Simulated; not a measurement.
# The crystal structure of CrCuO₄

CrCuO₄ (space group Cmcm, No. 63); a = 5.430 Å, b = 8.888 Å and c = 5.920 Å. Cell and atoms were relaxed with PBE with D3(BJ) dispersion.

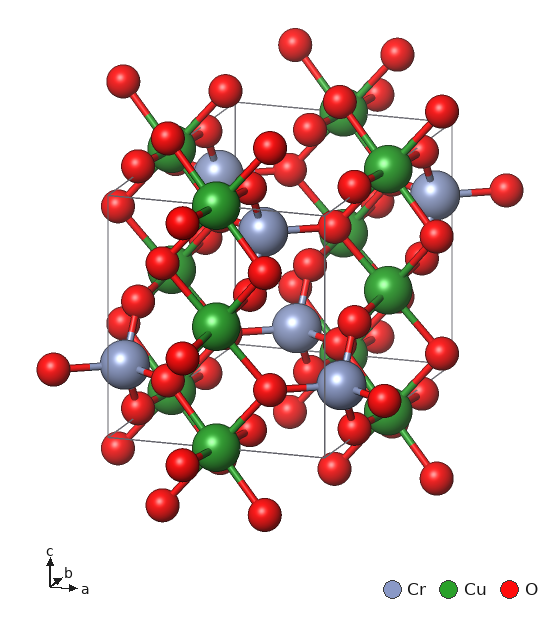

The frame is the conventional cell. Atoms beyond the cell are drawn where they complete the neighbours of those inside.

Each Cr has four O neighbours, two at 1.60 Å and two at 1.74 Å, at the corners of a distorted tetrahedron. Each Cu has six O neighbours, four at 1.97 Å and two at 2.36 Å, at the corners of a distorted octahedron. No two CrO₄ tetrahedra have an atom in common. The CuO₆ octahedra share edges with one another. Taken together, the bonds run through the whole crystal in three dimensions.

With 4 formula units in a cell of 285.7 Å³ the density is 4.17 g/cm³.

Cost of the run (cell relaxation, PBE+D3(BJ), spin-polarised, CrCuO4, 12 atoms, k-mesh 4×4×4, cutoff 420 eV): 99 s of wall time on 8 threads of Arm Neoverse V2, shared host.
